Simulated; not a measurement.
## Geometry relaxation of Li2GaC6 (part 1 of 2)

System: Li2GaC6 (Fmm2, 9 atoms in the cell).
Method: DFT PBE, scalar-relativistic, plane waves, PAW, no spin polarisation.

The structure was made by a generator, so it may or may not be a known phase.

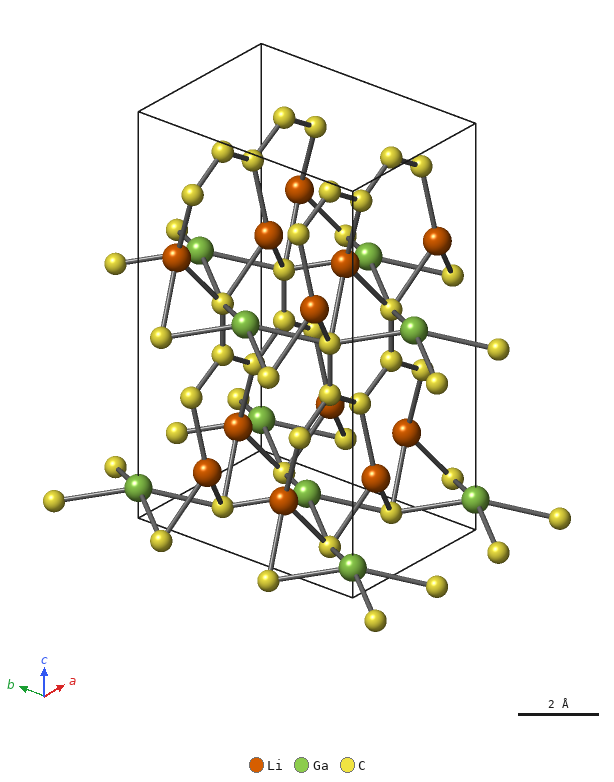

The structure as given in the input (ball-and-stick view of the cell 4 times as large as that of the calculation, set on its symmetry axes, seen at an oblique angle; bonded neighbours outside the cell are drawn too). An atom can appear more than once, as a periodic image. Near neighbours in the periodic cell (some may lie outside the picture): Li has 3 C at 2.02 to 2.09 Å; Ga has 4 C at 2.18 Å; C has 3 C at 1.43 to 1.45 Å; C has 1 C at 1.45 Å, 2 Ga at 2.18 Å and 2 Li at 2.09 Å; C has 2 C at 1.43 Å and 1 Li at 2.02 Å.

Input file
```yaml
crystal:
  lattice:
    - [0.0, 3.4977350516, 5.7586911959]
    - [2.4465049401, 0.0, 5.7586911959]
    - [2.4465049401, 3.4977350516, 0.0]
  atoms:
    - { symbol: Li, position: [0.1464043764, 0.5032901012, 0.4967098988] }
    - { symbol: Li, position: [0.5032901012, 0.1464043764, 0.8535956236] }
    - { symbol: Ga, position: [0.9257916578, 0.9257916578, 0.0742083422] }
    - { symbol: C, position: [0.0914152687, 0.0914152687, 0.4085847313] }
    - { symbol: C, position: [0.5914152687, 0.5914152687, 0.9085847313] }
    - { symbol: C, position: [0.9654655664, 0.9654655664, 0.5345344336] }
    - { symbol: C, position: [0.4654655664, 0.4654655664, 0.0345344336] }
    - { symbol: C, position: [0.9023554342, 0.4084496902, 0.5915503098] }
    - { symbol: C, position: [0.4084496902, 0.9023554342, 0.0976445658] }
basis:
  ecutwfc: 420
kpoints:
  mp_grid: { grid: [10, 10, 10] }
hamiltonian:
  xc: pbe
scf:
  occupations: { method: gaussian, width: 0.1 }
output:
  forces: true
  stress: true
  eigenvalues: true
relax:
  adjacent_minimum: "off"
  f_tol: 0.01
  max_steps: 80
  cell: { stress_tol: 0.05 }
```

Run as:
```bash
dft run input.yaml --threads 1 --pin off --max-ram 2560MiB --backend cpu --events-out ev --progress --plain --runs-dir out
```

What the program printed
```
Engine: dft, x86_64-unknown-linux-gnu
Pseudopotentials: kind: paw
Pseudopotential: Li, paw, valence charge 3, recommended cutoff 420 eV (normal), Li.paw
Pseudopotential: Ga, paw, valence charge 13, recommended cutoff 420 eV (normal), Ga.paw
Pseudopotential: C, paw, valence charge 4, recommended cutoff 420 eV (normal), C.paw
Functional definition: PBE
  parameter kappa = 0.804
  parameter beta = 0.06672455060314922
  exchange = pbe_x(kappa = kappa, mu = beta*pi^2/3)
  correlation = pbe_c(beta = beta)
Crystal: 9 atoms, lattice volume = 98.557 Å³
Basis set: ecut = 420 eV, 1937 PW (Γ), exchange–correlation on 96×90×60 points (8 copies of the dense FFT grid, shifted against one another)
Bands: 31, of which v1, the nominal top of the filled ones, is band 22 counted from 1 (21 counted from 0)
Symmetry: 4 space group operations
Space group: Fmm2 (ITA 42), of the structure as read, at distance tolerance 4.6e-5 Å
k-points: 171 of 1000 (time reversal used)
Non-local potential: Li, projectors of the file, l = 0: 3, l = 1: 2, l = 2: 1
Non-local potential: Ga, projectors of the file, l = 0: 2, l = 1: 2, l = 2: 3, l = 3: 1
Non-local potential: C, projectors of the file, l = 0: 2, l = 1: 2, l = 2: 1
PAW form: soft (Blöchl's): semilocal exchange-correlation on the pseudo side does not see the compensation charge
PAW one-centre angular grid: Li, 110 points (default); XC on 64 Gauss nodes
PAW one-centre angular grid: Ga, 590 points (default); XC on 64 Gauss nodes
PAW one-centre angular grid: C, 110 points (default); XC on 64 Gauss nodes
Initial density: superposition of atomic densities (neutral atoms: chi_scale 0, normalization atom), corrected by the library's trained network
Initial wavefunctions: pseudopotential atomic-orbital guess
Functional: x = pbe(κ = 0.804, μ = 0.2195149727645171), c = pbe(β = 0.06672455060314922)
SCF iter   1: F=—  HF=-5690.528425 eV  |F-HF|=—  |Δ(HF+E_count)|=         —  Δρ=9.00e-3  dr2=1.55e-1  ethr=1.77e-3  ⟨swp⟩=6.0  Hψ=25161  notcnv=0  defer=99
preconditioner: auto → Kerker (q_TF=auto, 2.376 Å⁻¹)  [metal: Δε(μ)=0.008 eV  Ē_g=13.483 eV  σ=0.100 eV  W_gap=0.04  n_scr=26 (ndim 8)  ℏωp=23.4 eV  f_vac=0.007  D(μ)=2.12/eV (n_scr^D=12)]
SCF iter   2: F=—  HF=-5690.510377 eV  |F-HF|=—  |Δ(HF+E_count)|=   1.80e-2  Δρ=4.65e-3  dr2=5.59e-2  ethr=3.60e-4  ⟨swp⟩=1.0  Hψ=6669  notcnv=0  defer=156
SCF iter   3: F=—  HF=-5690.499858 eV  |F-HF|=—  |Δ(HF+E_count)|=   1.05e-2  Δρ=1.19e-3  dr2=5.34e-3  ethr=1.30e-4  ⟨swp⟩=2.0  Hψ=5294  notcnv=0  defer=156
SCF iter   4: F=—  HF=-5690.499350 eV  |F-HF|=—  |Δ(HF+E_count)|=   5.08e-4  Δρ=9.61e-4  dr2=1.08e-3  ethr=1.24e-5  ⟨swp⟩=2.0  Hψ=7758  notcnv=0  defer=156
SCF iter   5: F=—  HF=-5690.498669 eV  |F-HF|=—  |Δ(HF+E_count)|=   6.81e-4  Δρ=3.02e-4  dr2=1.42e-4  ethr=2.51e-6  ⟨swp⟩=2.1  Hψ=7914  notcnv=0  defer=156
SCF iter   6: F=—  HF=-5690.498704 eV  |F-HF|=—  |Δ(HF+E_count)|=   3.57e-5  Δρ=1.09e-4  dr2=1.95e-5  ethr=3.31e-7  ⟨swp⟩=2.0  Hψ=7794  notcnv=0  defer=156
SCF iter   7: F=—  HF=-5690.498716 eV  |F-HF|=—  |Δ(HF+E_count)|=   1.12e-5  Δρ=3.16e-5  dr2=1.77e-6  ethr=4.54e-8  ⟨swp⟩=2.1  Hψ=6721  notcnv=0  defer=288
SCF iter   8: F=—  HF=-5690.498717 eV  |F-HF|=—  |Δ(HF+E_count)|=   1.82e-6  Δρ=8.95e-6  dr2=1.59e-7  ethr=4.13e-9  ⟨swp⟩=2.0  Hψ=7067  notcnv=0  defer=288
SCF iter   9: F=-5690.498718 eV  HF=-5690.498718 eV  |F-HF|=4.12e-9  |Δ(HF+E_count)|=   8.12e-8  Δρ=2.64e-6  dr2=1.21e-8  ethr=2.33e-10  ⟨swp⟩=9.6  Hψ=23280  notcnv=0
SCF 1 converged in 9 iterations: F = -5690.498718 eV  dr2 = 1.21e-8
  greatest PAW one-centre occupation: 1.000 electrons in one spin orbital (limit 2), on the Li atom at site 0 (counted from 0), in its partial waves of l = 0
relax step   1: F+E_penalty+E_count = -5690.49871756 eV  Δ(F+E_penalty+E_count) = +0.000e0 eV  max|allowed force component| = 1.273e-1 eV/Å  Δτ_max = 0.0000 Å  P = -0.240 GPa  Ω = 98.557 Å³  (9 SCF iters, dr2 threshold 1.00e-7 eV, accepted)
Crystal: 9 atoms, lattice volume = 98.507 Å³
Initial density: handed on by an earlier stage of this run
Initial wavefunctions: those handed on with the density
iter 1 solved again at ethr=3.78e-6 eV; its pass at ethr=3.10e-3 eV (dr2=1.63e-3 eV) is discarded
SCF iter   1: F=—  HF=-5690.501498 eV  |F-HF|=—  |Δ(HF+E_count)|=         —  Δρ=1.43e-3  dr2=1.57e-3  ethr=3.78e-6  ⟨swp⟩=2.0  Hψ=24541  notcnv=0
preconditioner: auto → Kerker (q_TF=auto, 2.376 Å⁻¹)  [metal: Δε(μ)=0.013 eV  Ē_g=13.537 eV  σ=0.100 eV  W_gap=0.07  n_scr=26 (ndim 8)  ℏωp=23.4 eV  f_vac=0.007  D(μ)=2.37/eV (n_scr^D=12)]
SCF iter   2: F=—  HF=-5690.501208 eV  |F-HF|=—  |Δ(HF+E_count)|=   2.90e-4  Δρ=7.23e-4  dr2=4.53e-4  ethr=3.66e-6  ⟨swp⟩=1.0  Hψ=5301  notcnv=0
SCF iter   3: F=—  HF=-5690.501106 eV  |F-HF|=—  |Δ(HF+E_count)|=   1.02e-4  Δρ=8.89e-5  dr2=1.29e-5  ethr=1.05e-6  ⟨swp⟩=2.3  Hψ=7380  notcnv=0
SCF iter   4: F=—  HF=-5690.501106 eV  |F-HF|=—  |Δ(HF+E_count)|=   1.32e-7  Δρ=3.04e-5  dr2=2.34e-6  ethr=2.99e-8  ⟨swp⟩=2.5  Hψ=7826  notcnv=0
iter 5 did not close the SCF: its close was put off for the readings that it lacked (scf_convergence_deferred on its scf_iter line)
SCF iter   5: F=-5690.501105 eV  HF=-5690.501106 eV  |F-HF|=4.72e-7  |Δ(HF+E_count)|=   7.39e-8  Δρ=1.81e-5  dr2=7.87e-7  ethr=5.45e-9  ⟨swp⟩=2.1  Hψ=6686  notcnv=0
SCF iter   6: F=-5690.501106 eV  HF=-5690.501106 eV  |F-HF|=4.55e-7  |Δ(HF+E_count)|=   9.62e-8  Δρ=1.43e-5  dr2=2.82e-7  ethr=1.83e-9  ⟨swp⟩=2.8  Hψ=18587  notcnv=0
SCF 2 converged in 6 iterations: F = -5690.501106 eV  dr2 = 2.82e-7
  greatest PAW one-centre occupation: 1.000 electrons in one spin orbital (limit 2), on the Li atom at site 1 (counted from 0), in its partial waves of l = 0
relax step   2: F+E_penalty+E_count = -5690.50110560 eV  Δ(F+E_penalty+E_count) = -2.388e-3 eV  max|allowed force component| = 7.809e-2 eV/Å  Δτ_max = 0.0094 Å  P = -0.091 GPa  Ω = 98.507 Å³  energy of the carried Pulay correction = +9.379e-5 eV  (6 SCF iters, dr2 threshold 9.00e-7 eV, accepted)
Crystal: 9 atoms, lattice volume = 98.472 Å³
Basis set: ecut = 420 eV, 1929 PW (Γ), exchange–correlation on 96×90×60 points (8 copies of the dense FFT grid, shifted against one another)
iter 1 solved again at ethr=1.18e-5 eV; its pass at ethr=3.10e-3 eV (dr2=5.09e-3 eV) is discarded
SCF iter   1: F=—  HF=-5690.504366 eV  |F-HF|=—  |Δ(HF+E_count)|=         —  Δρ=2.88e-3  dr2=5.03e-3  ethr=1.18e-5  ⟨swp⟩=1.6  Hψ=23924  notcnv=0
preconditioner: auto → Kerker (q_TF=auto, 2.376 Å⁻¹)  [metal: Δε(μ)=0.003 eV  Ē_g=13.531 eV  σ=0.100 eV  W_gap=0.02  n_scr=26 (ndim 8)  ℏωp=23.4 eV  f_vac=0.006  D(μ)=2.33/eV (n_scr^D=12)]
SCF iter   2: F=—  HF=-5690.503225 eV  |F-HF|=—  |Δ(HF+E_count)|=   1.14e-3  Δρ=1.44e-3  dr2=1.44e-3  ethr=1.17e-5  ⟨swp⟩=1.0  Hψ=5301  notcnv=0
SCF iter   3: F=—  HF=-5690.502920 eV  |F-HF|=—  |Δ(HF+E_count)|=   3.05e-4  Δρ=1.78e-4  dr2=4.64e-5  ethr=3.35e-6  ⟨swp⟩=2.3  Hψ=7832  notcnv=0
SCF iter   4: F=—  HF=-5690.502917 eV  |F-HF|=—  |Δ(HF+E_count)|=   3.15e-6  Δρ=8.01e-5  dr2=1.29e-5  ethr=1.08e-7  ⟨swp⟩=2.3  Hψ=8744  notcnv=0
SCF iter   5: F=—  HF=-5690.502916 eV  |F-HF|=—  |Δ(HF+E_count)|=   4.96e-7  Δρ=5.14e-5  dr2=4.33e-6  ethr=2.99e-8  ⟨swp⟩=2.1  Hψ=6632  notcnv=0
SCF iter   6: F=—  HF=-5690.502915 eV  |F-HF|=—  |Δ(HF+E_count)|=   1.47e-6  Δρ=2.13e-5  dr2=1.31e-6  ethr=1.01e-8  ⟨swp⟩=2.5  Hψ=7932  notcnv=0
SCF iter   7: F=-5690.502915 eV  HF=-5690.502915 eV  |F-HF|=1.35e-8  |Δ(HF+E_count)|=   6.22e-8  Δρ=6.83e-6  dr2=1.15e-7  ethr=8.86e-10  ⟨swp⟩=3.0  Hψ=21317  notcnv=0
SCF 3 converged in 7 iterations: F = -5690.502915 eV  dr2 = 1.15e-7
relax step   3: F+E_penalty+E_count = -5690.50291464 eV  Δ(F+E_penalty+E_count) = -1.809e-3 eV  max|allowed force component| = 2.053e-2 eV/Å  Δτ_max = 0.0232 Å  P = -0.032 GPa  Ω = 98.472 Å³  energy of the carried Pulay correction = +1.596e-4 eV  (7 SCF iters, dr2 threshold 3.81e-7 eV, accepted)
Crystal: 9 atoms, lattice volume = 98.398 Å³
iter 1 solved again at ethr=2.78e-6 eV; its pass at ethr=3.10e-3 eV (dr2=1.20e-3 eV) is discarded
SCF iter   1: F=—  HF=-5690.503712 eV  |F-HF|=—  |Δ(HF+E_count)|=         —  Δρ=1.33e-3  dr2=1.23e-3  ethr=2.78e-6  ⟨swp⟩=1.6  Hψ=23860  notcnv=0
preconditioner: auto → Kerker (q_TF=auto, 2.377 Å⁻¹)  [metal: Δε(μ)=0.004 eV  Ē_g=13.526 eV  σ=0.100 eV  W_gap=0.02  n_scr=26 (ndim 8)  ℏωp=23.4 eV  f_vac=0.006  D(μ)=2.34/eV (n_scr^D=12)]
SCF iter   2: F=—  HF=-5690.503461 eV  |F-HF|=—  |Δ(HF+E_count)|=   2.51e-4  Δρ=6.57e-4  dr2=3.64e-4  ethr=2.78e-6  ⟨swp⟩=1.0  Hψ=5301  notcnv=0
SCF iter   3: F=—  HF=-5690.503391 eV  |F-HF|=—  |Δ(HF+E_count)|=   7.01e-5  Δρ=8.86e-5  dr2=2.01e-5  ethr=8.46e-7  ⟨swp⟩=2.1  Hψ=7188  notcnv=0
SCF iter   4: F=—  HF=-5690.503383 eV  |F-HF|=—  |Δ(HF+E_count)|=   7.82e-6  Δρ=4.78e-5  dr2=5.32e-6  ethr=4.67e-8  ⟨swp⟩=2.1  Hψ=8521  notcnv=0
SCF iter   5: F=—  HF=-5690.503382 eV  |F-HF|=—  |Δ(HF+E_count)|=   1.23e-6  Δρ=2.85e-5  dr2=1.45e-6  ethr=1.24e-8  ⟨swp⟩=2.9  Hψ=9193  notcnv=0
SCF iter   6: F=—  HF=-5690.503381 eV  |F-HF|=—  |Δ(HF+E_count)|=   4.78e-7  Δρ=1.24e-5  dr2=3.55e-7  ethr=3.38e-9  ⟨swp⟩=2.9  Hψ=8989  notcnv=0
SCF iter   7: F=-5690.503381 eV  HF=-5690.503381 eV  |F-HF|=5.82e-9  |Δ(HF+E_count)|=   4.28e-8  Δρ=4.22e-6  dr2=2.92e-8  ethr=2.01e-10  ⟨swp⟩=3.0  Hψ=21434  notcnv=0
SCF 4 converged in 7 iterations: F = -5690.503381 eV  dr2 = 2.92e-8
relax step   4: F+E_penalty+E_count = -5690.50338139 eV  Δ(F+E_penalty+E_count) = -4.667e-4 eV  max|allowed force component| = 1.468e-2 eV/Å  Δτ_max = 0.0111 Å  P = -0.038 GPa  Ω = 98.398 Å³  energy of the carried Pulay correction = +3.000e-4 eV  (7 SCF iters, dr2 threshold 8.64e-8 eV, accepted)
Crystal: 9 atoms, lattice volume = 98.194 Å³
Basis set: ecut = 420 eV, 1921 PW (Γ), exchange–correlation on 96×90×60 points (8 copies of the dense FFT grid, shifted against one another)
iter 1 solved again at ethr=2.99e-6 eV; its pass at ethr=3.10e-3 eV (dr2=1.29e-3 eV) is discarded
SCF iter   1: F=—  HF=-5690.504245 eV  |F-HF|=—  |Δ(HF+E_count)|=         —  Δρ=1.26e-3  dr2=1.30e-3  ethr=2.99e-6  ⟨swp⟩=1.5  Hψ=24028  notcnv=0
preconditioner: auto → Kerker (q_TF=auto, 2.378 Å⁻¹)  [metal: Δε(μ)=0.012 eV  Ē_g=13.532 eV  σ=0.100 eV  W_gap=0.07  n_scr=26 (ndim 8)  ℏωp=23.4 eV  f_vac=0.006  D(μ)=2.33/eV (n_scr^D=12)]
SCF iter   2: F=—  HF=-5690.503997 eV  |F-HF|=—  |Δ(HF+E_count)|=   2.47e-4  Δρ=6.32e-4  dr2=4.22e-4  ethr=2.99e-6  ⟨swp⟩=1.0  Hψ=5301  notcnv=0
SCF iter   3: F=—  HF=-5690.503917 eV  |F-HF|=—  |Δ(HF+E_count)|=   8.06e-5  Δρ=1.04e-4  dr2=2.67e-5  ethr=9.82e-7  ⟨swp⟩=2.2  Hψ=7418  notcnv=0
SCF iter   4: F=—  HF=-5690.503905 eV  |F-HF|=—  |Δ(HF+E_count)|=   1.16e-5  Δρ=5.38e-5  dr2=6.84e-6  ethr=6.20e-8  ⟨swp⟩=2.2  Hψ=8291  notcnv=0
SCF iter   5: F=—  HF=-5690.503904 eV  |F-HF|=—  |Δ(HF+E_count)|=   1.23e-6  Δρ=3.17e-5  dr2=1.72e-6  ethr=1.59e-8  ⟨swp⟩=2.7  Hψ=9130  notcnv=0
SCF iter   6: F=—  HF=-5690.503903 eV  |F-HF|=—  |Δ(HF+E_count)|=   4.11e-7  Δρ=1.47e-5  dr2=3.90e-7  ethr=4.00e-9  ⟨swp⟩=2.9  Hψ=9109  notcnv=0
SCF iter   7: F=—  HF=-5690.503903 eV  |F-HF|=—  |Δ(HF+E_count)|=   1.15e-7  Δρ=4.52e-6  dr2=3.06e-8  ethr=9.07e-10  ⟨swp⟩=2.0  Hψ=8437  notcnv=0
SCF iter   8: F=-5690.503903 eV  HF=-5690.503903 eV  |F-HF|=1.21e-9  |Δ(HF+E_count)|=   1.65e-8  Δρ=1.24e-6  dr2=2.70e-9  ethr=6.17e-11  ⟨swp⟩=4.0  Hψ=16626  notcnv=0
SCF 5 converged in 8 iterations: F = -5690.503903 eV  dr2 = 2.70e-9
relax step   5: F+E_penalty+E_count = -5690.50390347 eV  Δ(F+E_penalty+E_count) = -5.221e-4 eV  max|allowed force component| = 7.313e-3 eV/Å  Δτ_max = 0.0102 Å  P = +0.014 GPa  Ω = 98.194 Å³  energy of the carried Pulay correction = +6.870e-4 eV  (8 SCF iters, dr2 threshold 2.65e-8 eV, accepted)
Basis set: ecut = 420 eV, 1921 PW (Γ), exchange–correlation on 90×90×60 points (8 copies of the dense FFT grid, shifted against one another)
Initial wavefunctions: pseudopotential atomic-orbital guess (no wavefunctions were taken with the density)
iter 1 solved again at ethr=3.93e-8 eV; its pass at ethr=3.10e-3 eV (dr2=1.69e-5 eV) is discarded
SCF iter   1: F=—  HF=-5690.503287 eV  |F-HF|=—  |Δ(HF+E_count)|=         —  Δρ=1.66e-5  dr2=4.30e-8  ethr=3.93e-8  ⟨swp⟩=3.0  Hψ=38663  notcnv=0
preconditioner: auto → Kerker (q_TF=auto, 2.378 Å⁻¹)  [metal: Δε(μ)=0.002 eV  Ē_g=13.534 eV  σ=0.100 eV  W_gap=0.01  n_scr=26 (ndim 8)  ℏωp=23.4 eV  f_vac=0.006  D(μ)=2.32/eV (n_scr^D=12)]
SCF iter   2: F=—  HF=-5690.503269 eV  |F-HF|=—  |Δ(HF+E_count)|=   1.75e-5  Δρ=9.20e-6  dr2=1.43e-8  ethr=1.00e-10  ⟨swp⟩=2.1  Hψ=9014  notcnv=0
SCF iter   3: F=—  HF=-5690.503269 eV  |F-HF|=—  |Δ(HF+E_count)|=   3.47e-8  Δρ=1.67e-6  dr2=8.66e-10  ethr=3.33e-11  ⟨swp⟩=2.0  Hψ=8641  notcnv=0
SCF iter   4: F=—  HF=-5690.503269 eV  |F-HF|=—  |Δ(HF+E_count)|=  1.30e-10  Δρ=4.24e-7  dr2=3.34e-10  ethr=2.01e-12  ⟨swp⟩=2.0  Hψ=8616  notcnv=0
SCF iter   5: F=—  HF=-5690.503269 eV  |F-HF|=—  |Δ(HF+E_count)|=  1.08e-10  Δρ=2.03e-7  dr2=1.07e-10  ethr=1.00e-12  ⟨swp⟩=2.0  Hψ=8423  notcnv=0
SCF iter   6: F=-5690.503269 eV  HF=-5690.503269 eV  |F-HF|=4.55e-12  |Δ(HF+E_count)|=  3.82e-11  Δρ=7.39e-8  dr2=2.04e-11  ethr=1.00e-12  ⟨swp⟩=4.6  Hψ=17080  notcnv=0
SCF 6 converged in 6 iterations: F = -5690.503269 eV  dr2 = 2.04e-11
relax step   6: F+E_penalty+E_count = -5690.50326937 eV  Δ(F+E_penalty+E_count) = +6.341e-4 eV  max|allowed force component| = 7.215e-3 eV/Å  Δτ_max = 0.0000 Å  P = +0.004 GPa  Ω = 98.194 Å³  stress off target by 2.01e-2 GPa  SCF on the basis re-selected at this cell (its energy is not comparable with the rows above)  (6 SCF iters)
```

The PBE cell relaxation behind this (9 atoms in its input) took 11 min of wall time on one thread of Intel Xeon at 2.5 GHz (Skylake/Cascade Lake), with a peak memory of 0.72 GiB. The host was shared, so the time is rough. The program was a development build.
